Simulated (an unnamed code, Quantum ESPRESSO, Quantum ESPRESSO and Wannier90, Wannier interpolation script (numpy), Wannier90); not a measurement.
# Spin Hall response of ZrN

Wanted: a Wannier model of ZrN with spin–orbit coupling and its spin Hall conductivity.

Program: Quantum ESPRESSO and Wannier90. Level of theory: PBE, plane waves, spinors with spin–orbit coupling; Wannier interpolation. Results are calculated unless marked as measured.

The database entry behind the starting cell differs from later determinations by our own check (an axis about 0.5 % long against later determinations), so it need not match the best structure at ambient conditions.

**1. Starting point**

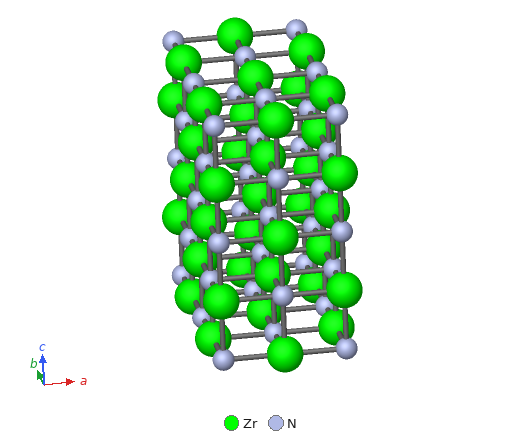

The starting structure, seen slightly off an axis (zirconium green, nitrogen light blue). 1×2×2 cells are drawn. This picture shows the conventional cell, with its axes. Some periodic images of atoms are drawn too.

Coordinates:

```cif
data_structure
_symmetry_space_group_name_H-M 'Fm-3m'
_symmetry_Int_Tables_number 225
_cell_length_a 4.6000
_cell_length_b 4.6000
_cell_length_c 4.6000
_cell_angle_alpha 90.000
_cell_angle_beta 90.000
_cell_angle_gamma 90.000
_cell_volume 97.34
loop_
_atom_site_label
_atom_site_type_symbol
_atom_site_symmetry_multiplicity
_atom_site_Wyckoff_symbol
_atom_site_fract_x
_atom_site_fract_y
_atom_site_fract_z
_atom_site_occupancy
Zr1 Zr 4 b 0.50000 0.00000 0.00000 1
N1 N 4 a 0.00000 0.00000 0.00000 1
```

The cell is taken from the Crystallography Open Database. 

**2. The state with spin–orbit coupling**

A spin Hall current needs spin–orbit coupling here, so the states are spinors from the start. The run fixes the density and the energy scale for the windows of the Wannier step.

Input file scf.in:

```
&control
  calculation = 'scf', prefix = 'w', outdir = './tmp', pseudo_dir = './pseudo'
/
&system
  ibrav = 0, nat = 2, ntyp = 2
  ecutwfc = 71
  occupations = 'smearing', smearing = 'fd', degauss = 0.003675
  nbnd = 31
  noncolin = .true., lspinorb = .true.
/
&electrons
  conv_thr = 1e-09, mixing_beta = 0.4, mixing_mode = 'plain', electron_maxstep = 100
/
CELL_PARAMETERS angstrom
 0.00000000 2.30000000 2.30000000
 2.30000000 0.00000000 2.30000000
 2.30000000 2.30000000 0.00000000
ATOMIC_SPECIES
 Zr 1.0 Zr.upf
 N 1.0 N.upf
ATOMIC_POSITIONS crystal
 Zr 0.50000000 0.50000000 0.50000000
 N 0.00000000 0.00000000 0.00000000
K_POINTS automatic
 8 8 8 0 0 0
```

Launch:

```bash
$ OMP_NUM_THREADS=1 mpirun -n 2 pw.x -nk 2 -in scf.in > scf.out
```

The program printed:

```text
Program PWSCF v.7.5 starts

     Parallel version (MPI & OpenMP), running on       2 processor cores
     Number of MPI processes:                 2
     Threads/MPI process:                     1

     MPI processes distributed on     1 nodes
     112224 MiB available memory on the printing compute node when the environment starts

     Current dimensions of program PWSCF are:
     Max number of different atomic species (ntypx) = 10
     Max number of k-points (npk) =  40000
     Max angular momentum in pseudopotentials (lmaxx) =  4
     Message from routine setup:
     using ibrav=0 with symmetry is DISCOURAGED, use correct ibrav instead

     K-points division:     npool     =       2
     Subspace diagonalization in iterative solution of the eigenvalue problem:
     a serial algorithm will be used

     bravais-lattice index     =            0
     lattice parameter (alat)  =       6.1467  a.u.
     unit-cell volume          =     164.2140 (a.u.)^3
     number of atoms/cell      =            2
     number of atomic types    =            2
     number of electrons       =        17.00
     number of Kohn-Sham states=           31
     kinetic-energy cutoff     =      71.0000  Ry
     charge density cutoff     =     284.0000  Ry
     scf convergence threshold =      1.0E-09
     mixing beta               =       0.4000
     number of iterations used =            8  plain     mixing
     Exchange-correlation= PBE
                           (   1   4   3   4   0   0   0)
     Non magnetic calculation with spin-orbit

     celldm(1)=   6.146696  celldm(2)=   0.000000  celldm(3)=   0.000000
     celldm(4)=   0.000000  celldm(5)=   0.000000  celldm(6)=   0.000000

     crystal axes: (cart. coord. in units of alat)
               a(1) = (   0.000000   0.707107   0.707107 )
               a(2) = (   0.707107   0.000000   0.707107 )
               a(3) = (   0.707107   0.707107   0.000000 )

     reciprocal axes: (cart. coord. in units 2 pi/alat)
               b(1) = ( -0.707107  0.707107  0.707107 )
               b(2) = (  0.707107 -0.707107  0.707107 )
               b(3) = (  0.707107  0.707107 -0.707107 )

     PseudoPot. # 1 for Zr read from file:
     ./pseudo/Zr.upf
     Pseudo is Norm-conserving + core correction, Zval = 12.0

     PseudoPot. # 2 for N  read from file:
     ./pseudo/N.upf
     Pseudo is Norm-conserving + core correction, Zval =  5.0

     atomic species   valence    mass     pseudopotential
     Zr               12.00     1.00000     Zr( 1.00)
     N                 5.00     1.00000     N ( 1.00)

     48 Sym. Ops., with inversion, found

   Cartesian axes

     site n.     atom                  positions (alat units)
         1        Zr     tau(   1) = (   0.7071068   0.7071068   0.7071068  )
         2        N      tau(   2) = (   0.0000000   0.0000000   0.0000000  )

     number of k points=    29  Fermi-Dirac smearing, width (Ry)=  0.0037
                       cart. coord. in units 2pi/alat
        k(    1) = (   0.0000000   0.0000000   0.0000000), wk =   0.0019531
        k(    2) = (   0.0883883   0.0883883  -0.0883883), wk =   0.0156250
        k(    3) = (   0.1767767   0.1767767  -0.1767767), wk =   0.0156250
        k(    4) = (   0.2651650   0.2651650  -0.2651650), wk =   0.0156250
        k(    5) = (  -0.3535534  -0.3535534   0.3535534), wk =   0.0078125
        k(    6) = (   0.1767767   0.0000000   0.0000000), wk =   0.0117188
        k(    7) = (   0.2651650   0.0883883  -0.0883883), wk =   0.0468750
        k(    8) = (   0.3535534   0.1767767  -0.1767767), wk =   0.0468750
        k(    9) = (  -0.2651650  -0.4419417   0.4419417), wk =   0.0468750
        k(   10) = (  -0.1767767  -0.3535534   0.3535534), wk =   0.0468750
        k(   11) = (  -0.0883883  -0.2651650   0.2651650), wk =   0.0468750
        k(   12) = (   0.0000000  -0.1767767   0.1767767), wk =   0.0234375
        k(   13) = (   0.3535534   0.0000000   0.0000000), wk =   0.0117188
        k(   14) = (   0.4419417   0.0883883  -0.0883883), wk =   0.0468750
        k(   15) = (  -0.1767767  -0.5303301   0.5303301), wk =   0.0468750
        k(   16) = (  -0.0883883  -0.4419417   0.4419417), wk =   0.0468750
        k(   17) = (   0.0000000  -0.3535534   0.3535534), wk =   0.0234375
        k(   18) = (   0.5303301  -0.0000000   0.0000000), wk =   0.0117188
        k(   19) = (  -0.0883883  -0.6187184   0.6187184), wk =   0.0468750
        k(   20) = (   0.0000000  -0.5303301   0.5303301), wk =   0.0234375
        k(   21) = (  -0.7071068   0.0000000   0.0000000), wk =   0.0058594
        k(   22) = (   0.3535534   0.1767767   0.0000000), wk =   0.0468750
        k(   23) = (  -0.2651650  -0.4419417   0.6187184), wk =   0.0937500
        k(   24) = (  -0.1767767  -0.3535534   0.5303301), wk =   0.0468750
        k(   25) = (  -0.1767767  -0.5303301   0.7071068), wk =   0.0468750
        k(   26) = (  -0.0883883  -0.4419417   0.6187184), wk =   0.0937500
        k(   27) = (   0.0000000  -0.3535534   0.5303301), wk =   0.0468750
        k(   28) = (  -0.7071068   0.1767767  -0.0000000), wk =   0.0234375
        k(   29) = (  -0.7071068   0.3535534   0.0000000), wk =   0.0117188

     Dense  grid:    13323 G-vectors     FFT dimensions: (  36,  36,  36)

[...]
-31.9711 -31.9711 -10.9437 -10.9437  -9.2071  -9.2071  -9.1220  -9.1220
     1.7607   1.7607  13.1250  13.1250  14.5168  14.5168  14.5734  14.5734
    16.5793  16.5793  18.3202  18.3202  18.3694  18.3694  19.4053  19.4053
    20.2005  20.2005  22.2859  22.2859  28.1780  28.1780  36.9477

          k = 0.2652 0.0884-0.0884 (  1654 PWs)   bands (ev):

   -31.9329 -31.9329 -11.0683 -11.0683  -9.4185  -9.4185  -9.1624  -9.1624
     2.2487   2.2487  12.0118  12.0118  13.5739  13.5739  13.8387  13.8387
    16.7140  16.7140  19.2395  19.2395  19.2902  19.2902  20.6356  20.6356
    21.3333  21.3333  24.0288  24.0288  29.8245  29.8245  34.2164

          k = 0.3536 0.1768-0.1768 (  1660 PWs)   bands (ev):

   -31.8850 -31.8850 -11.2445 -11.2445  -9.6440  -9.6440  -9.2054  -9.2054
     2.8752   2.8752  11.0715  11.0715  12.5114  12.5114  12.8949  12.8949
    17.6520  17.6520  20.3207  20.3207  20.3898  20.3898  22.6406  22.6406
    22.7965  22.7965  25.1254  25.1254  30.0401  30.0401  31.8531

          k =-0.2652-0.4419 0.4419 (  1662 PWs)   bands (ev):

[...]
24.5320  24.5320  25.3704  25.3704  29.5680  29.5680  30.4699

          k =-0.1768-0.3536 0.3536 (  1658 PWs)   bands (ev):

[...]
24.6511  24.6511  25.2025  25.2025  29.7815  29.7815  30.3611

          k =-0.0884-0.2652 0.2652 (  1657 PWs)   bands (ev):

[...]
23.9244  23.9244  24.0893  24.0893  30.1945  30.1946  31.5737

          k = 0.0000-0.1768 0.1768 (  1650 PWs)   bands (ev):

[...]
22.1204  22.1204  22.5989  22.5989  29.1621  29.1621  34.2100

          k = 0.3536 0.0000 0.0000 (  1636 PWs)   bands (ev):

[...]
21.1156  21.1156  25.4345  25.4345  31.2052  31.2052  33.8279

          k = 0.4419 0.0884-0.0884 (  1659 PWs)   bands (ev):

[...]
22.1345  22.1345  26.1063  26.1063  30.4794  30.4794  32.4437

          k =-0.1768-0.5303 0.5303 (  1661 PWs)   bands (ev):

[...]
23.2060  23.2060  26.3798  26.3798  28.8796  28.8796  31.5576

          k =-0.0884-0.4419 0.4419 (  1658 PWs)   bands (ev):

[...]
24.7693  24.7693  26.9974  26.9974  29.1203  29.1203  29.7792

          k = 0.0000-0.3536 0.3536 (  1658 PWs)   bands (ev):

[...]
25.1887  25.1887  25.4929  25.4929  29.8427  29.8452  30.0914

          k = 0.5303-0.0000 0.0000 (  1664 PWs)   bands (ev):

[...]
22.1541  22.1541  26.3196  26.3196  29.5893  29.5893  32.9467

          k =-0.0884-0.6187 0.6187 (  1660 PWs)   bands (ev):

[...]
22.6844  22.6844  26.6308  26.6308  28.1819  28.1819  32.4270

          k = 0.0000-0.5303 0.5303 (  1666 PWs)   bands (ev):

[...]
23.2825  23.2825  27.9743  27.9743  28.1655  28.1655  30.4878

          k =-0.7071 0.0000 0.0000 (  1660 PWs)   bands (ev):

[...]
22.4809  22.4809  26.6000  26.6000  27.3445  27.3445  33.2732

          k = 0.3536 0.1768 0.0000 (  1660 PWs)   bands (ev):

[...]
22.6934  22.6934  25.3306  25.3306  30.8133  30.8133  31.2830

          k =-0.2652-0.4419 0.6187 (  1654 PWs)   bands (ev):

[...]
24.1719  24.1719  26.0119  26.0119  29.5461  29.5462  30.5773

          k =-0.1768-0.3536 0.5303 (  1676 PWs)   bands (ev):

[...]
19.0519  19.0519  19.4891  19.4891  21.2234  21.2234  23.1980  23.1980
    24.4689  24.4689  26.3343  26.3343  29.1909  29.1910  30.4866

          k =-0.1768-0.5303 0.7071 (  1662 PWs)   bands (ev):

   -31.8406 -31.8406 -11.3163 -11.3163  -9.7247  -9.7247  -9.4071  -9.4071
     2.4334   2.4334  12.0269  12.0269  13.1874  13.1874  13.2919  13.2919
    16.3415  16.3415  21.0160  21.0160  21.5658  21.5658  21.6710  21.6710
    23.1846  23.1846  26.5389  26.5389  29.1879  29.1879  31.3735

          k =-0.0884-0.4419 0.6187 (  1658 PWs)   bands (ev):

   -31.8244 -31.8244 -11.3503 -11.3503  -9.7673  -9.7673  -9.4801  -9.4801
     2.5654   2.5654  12.0137  12.0137  12.7737  12.7737  12.9994  12.9994
    17.5050  17.5050  19.9968  19.9968  21.7775  21.7775  22.4418  22.4418
    23.5919  23.5919  27.7239  27.7239  28.7966  28.7966  30.4865

          k = 0.0000-0.3536 0.5303 (  1655 PWs)   bands (ev):

   -31.8308 -31.8308 -11.3415 -11.3415  -9.7756  -9.7756  -9.4400  -9.4400
     2.7599   2.7599  11.5206  11.5206  12.6113  12.6113  12.8669  12.8669
    18.7964  18.7964  19.1219  19.1219  21.3669  21.3669  22.2356  22.2356
    24.3492  24.3492  27.9904  27.9904  29.1401  29.1414  29.4606

          k =-0.7071 0.1768-0.0000 (  1662 PWs)   bands (ev):

   -31.8182 -31.8182 -11.3606 -11.3606  -9.7653  -9.7653  -9.4929  -9.4929
     2.2156   2.2156  12.9230  12.9230  13.2261  13.2261  13.2649  13.2649
    16.1940  16.1940  20.9844  20.9844  21.7926  21.7926  22.0906  22.0906
    22.9471  22.9471  27.4399  27.4399  27.8138  27.8138  31.8145

          k =-0.7071 0.3536 0.0000 (  1648 PWs)   bands (ev):

   -31.8179 -31.8179 -11.3528 -11.3528  -9.7302  -9.7302  -9.5717  -9.5717
     2.5188   2.5188  12.2236  12.2236  12.8049  12.8049  12.9572  12.9572
    18.6096  18.6096  18.6475  18.6475  22.0316  22.0316  22.2021  22.2021
    23.4595  23.4595  28.9447  28.9448  29.3670  29.3716  29.4812

     the Fermi energy is    17.6203 ev

!    total energy              =    -122.24338778 Ry
     estimated scf accuracy    <          1.5E-10 Ry
     smearing contrib. (-TS)   =      -0.00070150 Ry
     internal energy E=F+TS    =    -122.24268629 Ry

     The total energy is F=E-TS. E is the sum of the following terms:
     one-electron contribution =      -5.10061254 Ry
     hartree contribution      =      13.33288020 Ry
     xc contribution           =     -26.29495792 Ry
     ewald contribution        =    -104.17999603 Ry

     convergence has been achieved in  11 iterations

     XML data file, charge density, pseudopotentials, collected wavefunctions

     Called by init_run:

     Called by electrons:

     Called by c_bands:

     Called by *egterg:

     Called by h_psi:
                                        0.00s GPU  (     572 calls)

     General routines

     Parallel routines

=------------------------------------------------------------------------------=
   JOB DONE.
=------------------------------------------------------------------------------=
```

Run time: 24 s. Hardware: 2 MPI ranks of Arm Neoverse V2, shared host.

Numbers from this step:

* Fermi energy: 17.62 eV

The run, held to time reversal, converged; its Fermi energy lies at 17.62 eV on this program's zero.

**3. Reference path**

A path that lies mostly off the mesh serves as the test of the interpolation.

Input file bands.in:

```
&control
  calculation = 'bands', prefix = 'w', outdir = './tmp', pseudo_dir = './pseudo', verbosity = 'low'
/
&system
  ibrav = 0, nat = 2, ntyp = 2
  ecutwfc = 71
  occupations = 'smearing', smearing = 'fd', degauss = 0.003675
  nbnd = 31
  noncolin = .true., lspinorb = .true.
/
&electrons
  conv_thr = 1e-09, mixing_beta = 0.4, mixing_mode = 'plain', electron_maxstep = 100, diago_full_acc = .true.
/
CELL_PARAMETERS angstrom
 0.00000000 2.30000000 2.30000000
 2.30000000 0.00000000 2.30000000
 2.30000000 2.30000000 0.00000000
ATOMIC_SPECIES
 Zr 1.0 Zr.upf
 N 1.0 N.upf
ATOMIC_POSITIONS crystal
 Zr 0.50000000 0.50000000 0.50000000
 N 0.00000000 0.00000000 0.00000000
K_POINTS crystal_b
6
 0.00000000 0.00000000 0.00000000 10
 0.50000000 0.00000000 0.50000000 10
 0.62500000 0.25000000 0.62500000 10
 0.37500000 0.37500000 0.75000000 10
 0.00000000 0.00000000 0.00000000 10
 0.50000000 0.50000000 0.50000000 10
```

Launch:

```bash
$ OMP_NUM_THREADS=1 mpirun -n 2 pw.x -nk 2 -in bands.in > bands.out
```

The program printed:

```text
     [... lines left out ...]
Program PWSCF v.7.5 starts
     [... lines left out ...]
     number of atoms/cell      =            2
     [... lines left out ...]
     number of electrons       =        17.00
     number of Kohn-Sham states=           31
     kinetic-energy cutoff     =      71.0000  Ry
     charge density cutoff     =     284.0000  Ry
     [... lines left out ...]
     48 Sym. Ops., with inversion, found
     [... lines left out ...]
     number of k points=    51  Fermi-Dirac smearing, width (Ry)=  0.0037
     [... lines left out ...]
```

The job ended after 25 s (2 MPI ranks; 50 s of CPU time).

**4. States on the Wannier mesh**

This interface needs every point of a uniform mesh, without symmetry, and many empty states for the outer window.

Input file nscf.in:

```
&control
  calculation = 'nscf', prefix = 'w', outdir = './tmp', pseudo_dir = './pseudo', verbosity = 'low'
/
&system
  ibrav = 0, nat = 2, ntyp = 2
  ecutwfc = 71
  occupations = 'smearing', smearing = 'fd', degauss = 0.003675
  nbnd = 40
  noncolin = .true., lspinorb = .true.
  nosym = .true., noinv = .true.
/
&electrons
  conv_thr = 1e-09, mixing_beta = 0.4, mixing_mode = 'plain', electron_maxstep = 100, diago_full_acc = .true.
/
CELL_PARAMETERS angstrom
 0.00000000 2.30000000 2.30000000
 2.30000000 0.00000000 2.30000000
 2.30000000 2.30000000 0.00000000
ATOMIC_SPECIES
 Zr 1.0 Zr.upf
 N 1.0 N.upf
ATOMIC_POSITIONS crystal
 Zr 0.50000000 0.50000000 0.50000000
 N 0.00000000 0.00000000 0.00000000
K_POINTS crystal
125
 0.0000000000 0.0000000000 0.0000000000 0.00800000
 0.0000000000 0.0000000000 0.2000000000 0.00800000
 0.0000000000 0.0000000000 0.4000000000 0.00800000
 ... (the rest of the uniform mesh)
```

Launch:

```bash
$ OMP_NUM_THREADS=1 mpirun -n 2 pw.x -nk 2 -in nscf.in > nscf.out
```

The program printed:

```text
     [... lines left out ...]
Program PWSCF v.7.5 starts
     [... lines left out ...]
     number of atoms/cell      =            2
     [... lines left out ...]
     number of electrons       =        17.00
     number of Kohn-Sham states=           40
     kinetic-energy cutoff     =      71.0000  Ry
     charge density cutoff     =     284.0000  Ry
     [... lines left out ...]
     No symmetry found
     [... lines left out ...]
     number of k points=   125  Fermi-Dirac smearing, width (Ry)=  0.0037
     [... lines left out ...]
     the Fermi energy is    17.7148 ev
     (compare with:    17.6203 eV, computed in scf)
     [... lines left out ...]
```

The job ended after 89 s (2 MPI ranks).

**5. Overlaps, projections and spin matrices**

Overlaps between neighbouring points give spreads and the position operator; the spin matrices serve the spin current.

Input file pw2wan.in:

```
&inputpp
  outdir = './tmp', prefix = 'w', seedname = 'w'
  write_mmn = .true., write_amn = .true., write_spn = .true., spn_formatted = .true.
/
```

Launch:

```bash
$ OMP_NUM_THREADS=1 mpirun -n 2 pw2wannier90.x -in pw2wan.in > pw2wannier90.out
```

The program printed:

```text
     [... lines left out ...]
Program PW2WANNIER v.7.5 starts
     [... lines left out ...]
```

Elapsed: 28 s, on 2 MPI ranks; 55 s of CPU time.

[end of part 1 of 3]

[Logs and program files are shortened in this print: banners, set-up blocks, solver, clock and traceback lines can be left out without a mark of their own.]

[Logs are printed without paths, hosts, clocks, repeated set-up lines and the standing remarks that a program may print on its own settings, such as how far it seeks lower states.]

[Hosts, paths, dates, database ids (printed as entryN), source tags and the programs' standing remarks are cut or masked in the printed files.]

[Where a cell is said to come from a database of computed structures, the database is the Materials Project.]

[Lattice constants of own cells that a recipe calls measured were typed without a cited source.]
